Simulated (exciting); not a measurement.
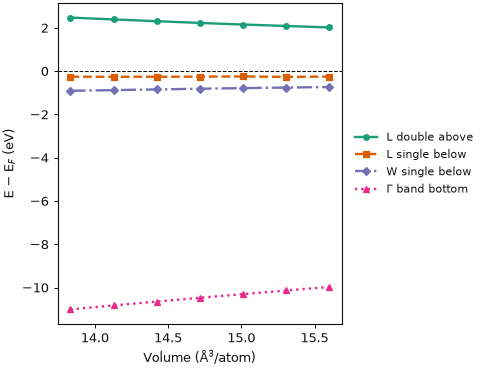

Levels at named k points against volume, from the Fermi level of each run. Each is named by its point, its degeneracy (spin aside) and its side of the Fermi level at the middle volume, where it is the nearest level on that side; the band bottom is the lowest valence level above the core-like shells.

System: fcc Os, space group Fm-3m (No. 225), 1 atom in the cell. The cell is scaled at fixed shape and fractional positions; at the middle volume, cubic a = 3.890 Å. exciting sodium; PBE, all-electron LAPW+lo, shipped species files, valence relativity iora*, no spin polarisation, no spin-orbit coupling, 12×12×12 k mesh.

Q: How does each level move against the Fermi level from 13.83 Å³/atom to 15.60 Å³/atom?

A: L double above goes from +2.48 to +2.02 eV, L single below stays near −0.26 eV, W single below goes from −0.91 to −0.73 eV and Γ band bottom goes from −11.01 to −9.97 eV.

Q: How does the occupied bandwidth scale with volume?

A: The Fermi level lies 11.01 eV above the band bottom at the smallest volume and 9.97 eV at the largest, a power law of about V^−0.82; free electrons give V^−0.67.

Q: Does any of these levels cross the Fermi level?

A: No: each stays on its side over the whole range; the nearest approach is 0.24 eV.

```csv
volume,L double above (eV),L single below (eV),W single below (eV),Γ band bottom (eV)
13.83 Å³/atom,2.48,−0.26,−0.91,−11.01
14.13 Å³/atom,2.39,−0.26,−0.88,−10.82
14.42 Å³/atom,2.31,−0.26,−0.84,−10.65
14.72 Å³/atom,2.23,−0.25,−0.81,−10.47
15.01 Å³/atom,2.15,−0.24,−0.78,−10.30
15.30 Å³/atom,2.09,−0.27,−0.76,−10.13
15.60 Å³/atom,2.02,−0.25,−0.73,−9.97
```

Spin-orbit coupling is left out, which matters for Os. This isn't the form of Os at room conditions, which is hcp. The Fermi level is that of this mesh and smearing.

Wall times: PBE equation of state (6 runs), 30 to 36 s each; PBE single point, 33 s. They ran on one thread of Arm Neoverse V1. Launch command: `OMP_NUM_THREADS=1 exciting_smp`. Each time covers all that its run computed. The hosts were shared with other jobs, which can slow a run.
